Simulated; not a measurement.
# Density of states of HfSi₂ by PBEsol, r²SCAN and LDA

HfSi₂, orthorhombic, space group Cmcm (No. 63); a = 3.672 Å, b = 14.570 Å and c = 3.641 Å. The same cell was run with PBEsol, r²SCAN and LDA. Each set counts from its own Fermi level. Curves are smoothed (Gaussian, σ = 0.1 eV).

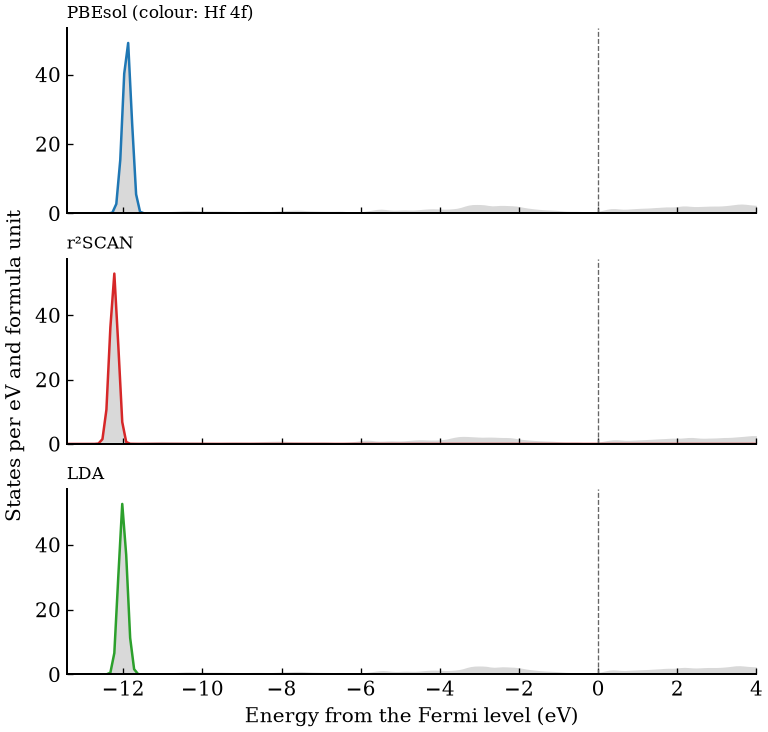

Means are taken over the group of filled bands that holds most of a shell.

| level | states at the Fermi level (per eV and formula unit) | mean energy of filled Hf 4f (eV) |
| --- | --- | --- |
| PBEsol | 0.61 | −11.90 |
| r²SCAN | 0.55 | −12.23 |
| LDA | 0.61 | −12.00 |

Counted from the Fermi level, the filled Hf 4f states lie at −11.90 eV on average with PBEsol and at −12.23 eV with r²SCAN.

Spin–orbit coupling is left out; it splits the Hf 4f level in two, over 1 eV apart. PBEsol also puts this level too high.

Values given without a source come from calculations.

Measured cost of the runs behind these results (SCF, bands and DOS, HfSi2, 6 atoms, k-mesh 10×10×10, dense mesh 16×16×16), all on 2 threads of Arm Neoverse V1, shared host:

| level | cutoff | wall time |
| --- | --- | --- |
| PBEsol | 420 eV | 1.8 min |
| r2SCAN | 500 eV | 3.7 min |
| LDA | 420 eV | 1.8 min |
